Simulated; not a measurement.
Run report: CH6N2, single-point calculation

System: CH6N2, SMILES NCN.
Method: RKS PBE0-D4/def2-QZVPP.

The geometry comes from this level: PBE0-D4/def2-TZVP.

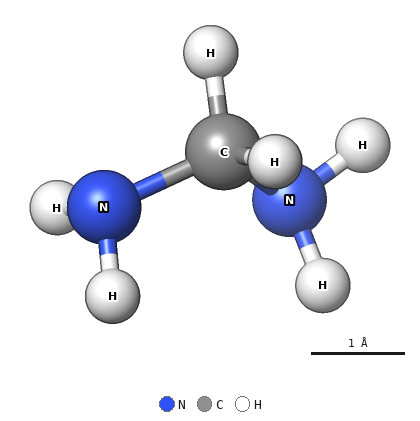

**Figure 1.** The input geometry (ball-and-stick view, seen at a tilt). Bond lengths as drawn: C–H 1.09 to 1.10 Å, C–N 1.44 to 1.46 Å and H–N 1.01 Å.

### Input file
```yaml
crystal:
  periodic: [false, false, false]
  atoms:
    - {symbol: N, position_ang: [-0.694151, 0.647090, -0.938122]}
    - {symbol: C, position_ang: [0.450392, 0.161483, -0.212026]}
    - {symbol: N, position_ang: [0.127022, -0.867808, 0.769902]}
    - {symbol: H, position_ang: [-1.240224, -0.139090, -1.271556]}
    - {symbol: H, position_ang: [-1.297122, 1.195312, -0.337289]}
    - {symbol: H, position_ang: [0.955841, 1.037452, 0.218311]}
    - {symbol: H, position_ang: [1.147825, -0.287482, -0.925413]}
    - {symbol: H, position_ang: [0.966534, -1.330393, 1.098885]}
    - {symbol: H, position_ang: [-0.327619, -0.462866, 1.580209]}
basis:
  gaussian: {orbitals: "def2-QZVPP.json"}
hamiltonian: {xc: pbe0, dispersion: d4}
output: {orbitals: {seedname: orbitals}}
```

Command:
```bash
dft run in.yaml --threads 2 --pin off --events-out ev --progress --plain --max-ram 4352MiB
```

### Output
```
Functional definition: PBE0
  name "PBE0"
  cite "Adamo & Barone, J. Chem. Phys. 110, 6158 (1999) doi:10.1063/1.478522"
  cite "Perdew, Burke & Ernzerhof, Phys. Rev. Lett. 77, 3865 (1996) doi:10.1103/PhysRevLett.77.3865"
  parent pbe
  parameter a = 0.25
  parameter kappa = 0.804
  parameter beta = 0.06672455060314922
  exchange = (1 - a)*pbe_x(kappa = kappa, mu = beta*pi^2/3) + a*exact_x
  correlation = pbe_c(beta = beta)
905 factors; their error is unknown
mean field evaluation 1: about -4102.3223 eV, gradient 7.0e1 eV
mean field evaluation 2: about -4092.2508 eV, gradient 9.5e1 eV
mean field evaluation 4: about -4111.8425 eV, gradient 1.5e0 eV
mean field evaluation 8: about -4111.8455 eV, gradient 4.0e-2 eV
mean field evaluation 16: about -4111.8442 eV, gradient 6.0e-5 eV
mean field -4111.84421568 eV, -151.1074878183 hartree, gradient 6.0e-5 eV, S^2 0.000000; 0 other end points of the search recorded, 0 dependent functions left out
reference -4111.84424605 eV, -151.1074889341 hartree; 13, 13 occupied and 338, 338 virtual orbitals, 905 factors
Total energy: -4111.92877705 eV, -151.1105953913 hartree
```

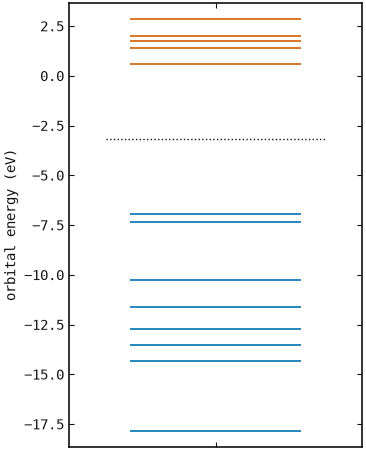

**Figure 2.** Orbital energies near the frontier; the dotted line parts filled from empty levels, and levels within 0.02 eV of each other stand side by side. Highest filled −6.96 eV, lowest empty 0.58 eV, 7.54 eV apart.

### Key numbers

- outcome: converged
- total energy: −4111.9288 eV
- mean-field energy: −4111.8442 eV
- dispersion energy: −0.0845 eV
- SCF solution under orbital rotations: stable
- HOMO: −6.96 eV
- LUMO: 0.58 eV
- hardware: 2 threads of Arm Neoverse V1, 23 GiB of memory available, shared host
- wall time: 5.5 s (CPU time 10 s)
- peak memory: 0.87 GiB
